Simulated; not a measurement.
# λ, α²F and ρ(T) of TiB2 (P6/mmm), part 2 of 3

How good a conductor is TiB2 (P6/mmm) when only phonons scatter, and how much computing does the answer need?

DFT PBE, scalar-relativistic, plane waves, PAW; PAW set soft_1.

So far. Step 2 (Relaxation): The largest force is now zero by symmetry and the largest stress component 0.032 GPa. Step 3 (Relaxing tightly for phonons): The largest force is now zero by symmetry and the largest stress component 5.3e-4 GPa, small enough for phonons. The relaxed cell has a = 3.031, c = 3.226 Å (conventional setting).

## 4. Electron–phonon run: q 3×3×2, k 9×9×8, scattering 12×12×12

Phonons, couplings and the Boltzmann equation in one run.

Contents of input.yaml:

```yaml
crystal:
  lattice:
    - [3.031296884, 0.0, 0.0]
    - [-1.515648442, 2.6251801079, 0.0]
    - [0.0, 0.0, 3.2257418331]
  atoms:
    - { symbol: Ti, position: [0.0, 0.0, 0.0] }
    - { symbol: B, position: [0.3333333333, 0.6666666667, 0.5] }
    - { symbol: B, position: [0.6666666667, 0.3333333333, 0.5] }
kpoints:
  mp_grid: { grid: [9, 9, 8] }
hamiltonian:
  xc: pbe
  pseudopotentials: { kind: paw, paw: { folder: soft_1 } }
scf:
  occupations: { method: methfessel_paxton, width: 0.2 }
output:
  eigenvalues: true
phonons:
  method: dfpt
  qmesh: [3, 3, 2]
  temperatures: { t_max: 1000, t_step: 50 }
  qpath:
    path:
      - [[0.0, 0.0, 0.0], [0.5, 0.0, 0.0], [0.33333333, 0.33333333, 0.0], [0.0, 0.0, 0.0], [0.0, 0.0, 0.5], [0.5, 0.0, 0.5], [0.33333333, 0.33333333, 0.5], [0.0, 0.0, 0.5]]
      - [[0.5, 0.0, 0.5], [0.5, 0.0, 0.0]]
    npoints: 6
  electrical_resistivity:
    mesh: [12, 12, 12]
    temperatures: [20.0, 50.0, 80.0, 100.0, 150.0, 200.0, 273.0, 300.0, 400.0, 500.0, 600.0, 800.0]
  superconductivity: { mesh: [12, 12, 12] }
```

Command:

```bash
> dft run input.yaml --threads 16 --pin off --max-ram 92160MiB --backend cuda --events-out ev --progress --plain --runs-dir out --max-vram 78GiB
```

Numbers of over 12 decimals in the logs are rounded to 6 here.

Log:

```text
Warning: phonons: the dynamical matrix that this run interpolates holds no multipole term above the dipole-dipole one, and a site of this crystal is no centre of inversion, so its interpolated transverse optical and acoustic branches and sound speeds can stay off near Gamma, and the density of states and the thermodynamics with them. What a run solves at a wave vector of phonons.qpoints, Gamma apart, where the deck admits one, is free of this, and under fd what a larger phonons.supercell samples
[...]
Crystal: 3 atoms, lattice volume = 25.669 Å³
Basis set: ecut = 420 eV, 503 PW (Γ), exchange–correlation on 48×48×48 points (8 copies of the dense FFT grid, shifted against one another)
Bands: 13, of which v1, the nominal top of the filled ones, is band 9 counted from 1 (8 counted from 0)
Symmetry: 24 space group operations
k-points: 60 of 648
[...]
SCF iter   1: F=—  HF=-2815.914429 eV  |F-HF|=—  |Δ(HF+E_count)|=         —  Δρ=1.07e-1  dr2=4.73e0  ethr=3.10e-3  ⟨swp⟩=4.5  Hψ=3554  notcnv=0
[...]
SCF iter   2: F=—  HF=-2815.249493 eV  |F-HF|=—  |Δ(HF+E_count)|=   6.65e-1  S|Δr|=    0.00e0  Δρ=7.08e-2  dr2=2.23e0  ethr=3.10e-3  ⟨swp⟩=2.0  Hψ=1490  notcnv=0
[...]
SCF iter  10: F=-2814.693286 eV  HF=-2814.693286 eV  |F-HF|=4.55e-13  |Δ(HF+E_count)|=  5.91e-12  S|Δr|=    0.00e0  Δρ=1.01e-8  dr2=1.76e-14  ethr=1.00e-12  ⟨swp⟩=4.3  Hψ=2682  notcnv=0
SCF 1 converged in 10 iterations: F = -2814.693286 eV  dr2 = 1.76e-14
[...]
SCF iter   1: F=—  HF=-2814.693285 eV  |F-HF|=—  |Δ(HF+E_count)|=         —  Δρ=5.47e-8  dr2=4.55e-13  ethr=1.54e-9  ⟨swp⟩=3.4  Hψ=6198  notcnv=0
eigensolver tolerance schedule: the retry pair's looser diagonalisation over-reported the residual by 608852.01 of it (diagonalisation noise at 0.43 of the residual, at the tolerance the schedule requests for it); recorded, not acted on — ethr = c·dr2/N_el stays at c = 1.0e-1
[...]
SCF iter   2: F=-2814.693286 eV  HF=-2814.693286 eV  |F-HF|=9.09e-13  |Δ(HF+E_count)|=   1.13e-6  S|Δr|=    0.00e0  Δρ=3.33e-8  dr2=1.81e-13  ethr=1.00e-12  ⟨swp⟩=3.3  Hψ=2946  notcnv=0
SCF 2 converged in 2 iterations: F = -2814.693286 eV  dr2 = 1.81e-13
phonons: the bands overlap, so this run is a metal and interpolates without the dipole-dipole term. If the crystal is really an insulator or semiconductor, its LO-TO splitting is missing
[...]
NSCF: frozen V_eff on 60 k-points, pencils in batches of 32, up to order 52
[...]
NSCF: frozen V_eff on 60 k-points
[...]
SCF 3 converged in 10 iterations: F = -2814.693286 eV  dr2 = 1.81e-14
[...]
SCF converged after 10 iterations
[...]
mean free path at 80 K (of a tensor a third of its trace): 2787 nm by what each carries, 1891 by the Fermi surface alone
  Hall coefficient in a weak field at 80 K (a third of the trace): -3.982e-9 m³/C (as a tensor it moves by 12.9 % between the two finest meshes); by each state's relaxation time: -4.007e-9 m³/C; by a constant relaxation time: -2.830e-9 m³/C
[...]
the resistivity times a path that all electrons share, by the Fermi surface of the deck's mesh alone (a third of the trace): 2.634e-15 Ω·m²
  not converged in the mesh (λ; the resistivity at 20 K by 99.18 %; the resistivity at 50 K by 71.48 %; the resistivity at 80 K by 56.44 %; the resistivity at 100 K by 52.33 %; the resistivity at 150 K by 47.10 %; the resistivity at 200 K by 43.97 %; the resistivity at 273 K by 40.76 %; the resistivity at 300 K by 39.87 %; the resistivity at 400 K by 37.32 %; the resistivity at 500 K by 35.55 %; the resistivity at 60 [...]
  vibrations of 18 cells: unjudged by the run; compare a larger repeat
  the changes of the potential over all sites missed a rigid shift's by 0.00 % (the site terms' by 0.00 %)
  between the force constants' wavevectors the phonons are obtained by Fourier interpolation alone: along a vector of fewer than three repeats the shortest translation of the supercell is 6.451 Å, and under 7.500 Å the phonon self-energy is left out by default: enlarge phonons.supercell (under dfpt, phonons.qmesh)
--- Superconductivity: potentials and phonons of a 3×3×2 supercell ---
           mesh         λ    ħω_log (meV)  μ* declared at (meV)
       12×12×12    0.0916          50.016               62.106
          6×6×6    0.0936          53.847               63.557
          3×3×3    0.0866          55.148               68.512
  λ by the species' shares of the modes' patterns: Ti 0.0489, B 0.0427
  with the Fermi level up to 111.2 meV (the hardest mode) off, states and modes as they are: density of states 0.1584 to 0.1961 /eV of one spin and cell, λ 0.0801 to 0.0966
  transition temperature on the deck's mesh (K), isotropic and anisotropic, restricted to the Fermi surface (FSR) and over the full bandwidth (FBW), and the last with the density of states resolved in a narrower window:
        μ*   McMillan   Allen–Dynes      iso. FSR      iso. FBW    aniso. FSR    aniso. FBW  narrow window
      0.08      0.000         0.000    none_found    none_found    none_found    none_found     none_found
      0.10          -             -    none_found    none_found    none_found    none_found     none_found
      0.12          -             -    none_found    none_found    none_found    none_found     none_found
      0.13          -             -    none_found    none_found    none_found    none_found     none_found
      0.14          -             -    none_found    none_found    none_found    none_found     none_found
      0.16          -             -    none_found    none_found    none_found    none_found     none_found
      0.20          -             -    none_found    none_found    none_found    none_found     none_found
  none_found: no transition down to 0.1 K
  isotope coefficients −∂ln Tc/∂ln M under μ* = 0.13, the force constants as they are, of the isotropic transitions restricted to the Fermi surface and over the full bandwidth: Ti - and -, B - and -
  not converged in the mesh (λ): between neighbouring meshes, the two finest first, λ moves by 2.17 % and 7.40 % and the anisotropic transition temperature over the full bandwidth at μ* = 0.13 by nothing (neither mesh has one) and nothing (neither mesh has one); converged means that the two finest part by at most 2.00 % and 5.00 %
  vibrations of 18 cells: unjudged by the run; compare a larger repeat
[...]
```

The job ended after 12 s (1 × NVIDIA GB200 with 16 threads of Arm Neoverse V2, shared host; peak memory 1.4 GiB).

In the SCF lines HF is the Harris–Foulkes energy and dr2 the Hartree energy of the density residual, in eV; the loop may stop once dr2 is under the threshold and the program's other checks hold. Hψ counts applications of the Hamiltonian.

This step gave:

- zero point energy: 0.3040 eV/cell
- share of imaginary modes in the plain interpolation between solved wavevectors: 0
- highest frequency, solved or plainly interpolated: 896.8 cm⁻¹
- Debye temperature (second moment): 1088 K
- resistivity at 300 K: 6.904 μΩ cm, mean of the axes
- coupling constant λ: 0.09159
- density of states at the Fermi level: 0.1853 states/eV a spin and cell
- log mean phonon energy ħω_log: 50.02 meV
- transport coupling constant λ_tr: 0.09815, 0.09815, 0.1017 (xx, yy, zz)
- Drude plasma energy: 3.503, 3.503, 3.027 eV (xx, yy, zz)
- resistivity times mean free path: 23.71, 23.71, 31.61 × 10⁻¹⁶ Ω m² (xx, yy, zz)
- second-moment phonon energy ħω₂: 62.11 meV

Phonon-limited, linearised Boltzmann equation on a 12x12x12 mesh. The resistivity by temperature; values in μΩ cm:

| temperature (K) | along x | along z |
| --- | --- | --- |
| 20 | 5.5e-5 | 1.2e-4 |
| 50 | 0.00894 | 0.0147 |
| 80 | 0.121 | 0.180 |
| 100 | 0.328 | 0.472 |
| 150 | 1.31 | 1.85 |
| 200 | 2.73 | 3.85 |
| 273 | 5.15 | 7.24 |
| 300 | 6.08 | 8.54 |
| 400 | 9.58 | 13.3 |
| 500 | 13.0 | 17.8 |
| 600 | 16.3 | 22.1 |
| 800 | 22.6 | 30.2 |

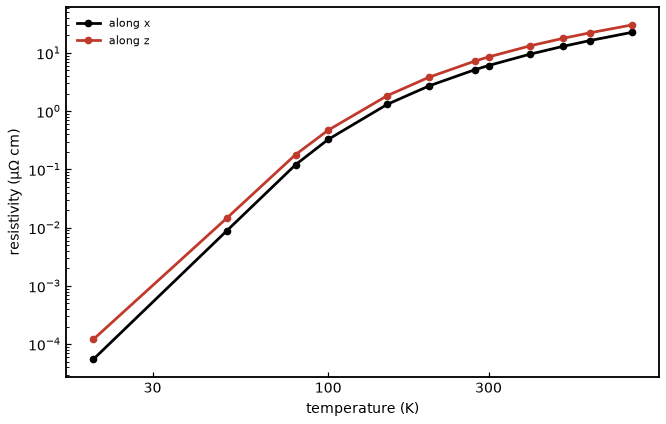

Resistivity against temperature.

By its own test the run is not converged in the mesh. λ = 0.0916 and 6.90 μΩ cm at 300 K. The run's own test puts 40 % between its two finest meshes on the component of the resistivity at 300 K that moves most, so it is not converged.

## 5. Coupling and resistivity: q 3×3×3, k 12×12×9, scattering 18×18×12

The next rung changes the q mesh, which sets the reach of the force constants and couplings; the k mesh of the density and its response; the scattering mesh, which samples the Fermi surface; the phonon self-energy between the q points, now taken in.

Edit input.yaml of step 4 so:

```diff
@@ -10,3 +10,3 @@
 kpoints:
-  mp_grid: { grid: [9, 9, 8] }
+  mp_grid: { grid: [12, 12, 9] }
 hamiltonian:
@@ -20,3 +20,3 @@
   method: dfpt
-  qmesh: [3, 3, 2]
+  qmesh: [3, 3, 3]
   temperatures: { t_max: 1000, t_step: 50 }
@@ -28,4 +28,4 @@
   electrical_resistivity:
-    mesh: [12, 12, 12]
+    mesh: [18, 18, 12]
     temperatures: [20.0, 50.0, 80.0, 100.0, 150.0, 200.0, 273.0, 300.0, 400.0, 500.0, 600.0, 800.0]
-  superconductivity: { mesh: [12, 12, 12] }
+  superconductivity: { mesh: [18, 18, 12] }
```

Log:

```text
[...]
Crystal: 3 atoms, lattice volume = 25.669 Å³
Basis set: ecut = 420 eV, 503 PW (Γ), exchange–correlation on 48×48×48 points (8 copies of the dense FFT grid, shifted against one another)
Bands: 13, of which v1, the nominal top of the filled ones, is band 9 counted from 1 (8 counted from 0)
Symmetry: 24 space group operations
k-points: 95 of 1296
[...]
0.13          -             -    none_found    none_found    none_found    none_found     none_found
      0.14          -             -    none_found    none_found    none_found    none_found     none_found
      0.16          -             -    none_found    none_found    none_found    none_found     none_found
      0.20          -             -    none_found    none_found    none_found    none_found     none_found
  none_found: no transition down to 0.1 K
[...]
vibrations of 27 cells: unjudged by the run; compare a larger repeat
[...]
[key lines of the parts left out:]
SCF converged after 9 iterations
```

The job ended after 21 s (1 × NVIDIA GB200 with 16 threads; peak memory 2.6 GiB; 2.7 min of CPU time).

This step gave:

```yaml
zero_point_energy: 0.3049 eV/cell
highest_frequency_solved_or_plainly_interpolated: 897.4 cm⁻¹
debye_temperature_second_moment: 1091 K
resistivity_at_300_k: 6.809 μΩ cm, mean of the axes
coupling_constant_lambda: 0.08862
density_of_states_at_the_fermi_level: 0.1769 states/eV a spin and cell
log_mean_phonon_energy_omega_log: 50.3 meV
transport_coupling_constant_lambda_tr: 0.09631, 0.09631, 0.09752 (xx, yy, zz)
drude_plasma_energy: 3.529, 3.529, 2.967 eV (xx, yy, zz)
resistivity_times_mean_free_path: 25.01, 25.01, 32.24 × 10⁻¹⁶ Ω m² (xx, yy, zz)
second_moment_phonon_energy_omega: 62.75 meV
```

By its own test the run is not converged in the mesh. λ = 0.0886 and 6.81 μΩ cm at 300 K, against 0.0916 and 6.90 in the run with q 3×3×2, k 9×9×8, scattering 12×12×12 (-3.2 % and -1.4 %). The run's own test puts 22 % between its two finest meshes on the component of the resistivity at 300 K that moves most, more than that change.

## 6. Resistivity: q 6×6×4, k 12×12×12, scattering 24×24×16

The next rung changes the q mesh, which sets the reach of the force constants and couplings; the k mesh of the density and its response; the scattering mesh, which samples the Fermi surface.

Edit input.yaml of step 5 so:

```diff
@@ -10,3 +10,3 @@
 kpoints:
-  mp_grid: { grid: [12, 12, 9] }
+  mp_grid: { grid: [12, 12, 12] }
 hamiltonian:
@@ -20,3 +20,3 @@
   method: dfpt
-  qmesh: [3, 3, 3]
+  qmesh: [6, 6, 4]
   temperatures: { t_max: 1000, t_step: 50 }
@@ -28,4 +28,4 @@
   electrical_resistivity:
-    mesh: [18, 18, 12]
+    mesh: [24, 24, 16]
     temperatures: [20.0, 50.0, 80.0, 100.0, 150.0, 200.0, 273.0, 300.0, 400.0, 500.0, 600.0, 800.0]
-  superconductivity: { mesh: [18, 18, 12] }
+  superconductivity: { mesh: [24, 24, 16] }
```

Log:

```text
[...]
Crystal: 3 atoms, lattice volume = 25.669 Å³
Basis set: ecut = 420 eV, 503 PW (Γ), exchange–correlation on 48×48×48 points (8 copies of the dense FFT grid, shifted against one another)
Bands: 13, of which v1, the nominal top of the filled ones, is band 9 counted from 1 (8 counted from 0)
Symmetry: 24 space group operations
k-points: 133 of 1728
[...]
0.13          -             -    none_found    none_found    none_found    none_found     none_found
      0.14          -             -    none_found    none_found    none_found    none_found     none_found
      0.16          -             -    none_found    none_found    none_found    none_found     none_found
      0.20          -             -    none_found    none_found    none_found    none_found     none_found
  none_found: no transition down to 0.1 K
[...]
vibrations of 144 cells: unjudged by the run; compare a larger repeat
[...]
[key lines of the parts left out:]
SCF converged after 10 iterations
```

It took 1.8 min on 1 × NVIDIA GB200 with 16 threads; peak memory 9.7 GiB.

This step gave:

```yaml
zero_point_energy: 0.3052 eV/cell
highest_frequency_solved_or_plainly_interpolated: 904.6 cm⁻¹
debye_temperature_second_moment: 1092 K
resistivity_at_300_k: 6.865 μΩ cm, mean of the axes
coupling_constant_lambda: 0.1014
density_of_states_at_the_fermi_level: 0.1944 states/eV a spin and cell
log_mean_phonon_energy_omega_log: 50.83 meV
transport_coupling_constant_lambda_tr: 0.1076, 0.1076, 0.1136 (xx, yy, zz)
drude_plasma_energy: 3.752, 3.752, 3.12 eV (xx, yy, zz)
resistivity_times_mean_free_path: 21.76, 21.76, 31.24 × 10⁻¹⁶ Ω m² (xx, yy, zz)
second_moment_phonon_energy_omega: 63.51 meV
```

By its own test the run is not converged in the mesh. λ = 0.101 and 6.87 μΩ cm at 300 K, against 0.0886 and 6.81 in the run with q 3×3×3, k 12×12×9, scattering 18×18×12 (+14.4 % and +0.8 %). N(E_F) moves by +9.9 % and the coupling-weighted phonon energy by +1.2 %; λ goes as N/ω², which would give +7.3 % if the matrix elements stayed.

[end of part 2 of 3]

[Logs are printed without paths, hosts, clocks, repeated set-up lines and the standing remarks that a program may print on its own settings, such as how far it seeks lower states.]

[Hosts, paths, dates, database ids (printed as entryN), source tags and the programs' standing remarks are cut or masked in the printed files.]
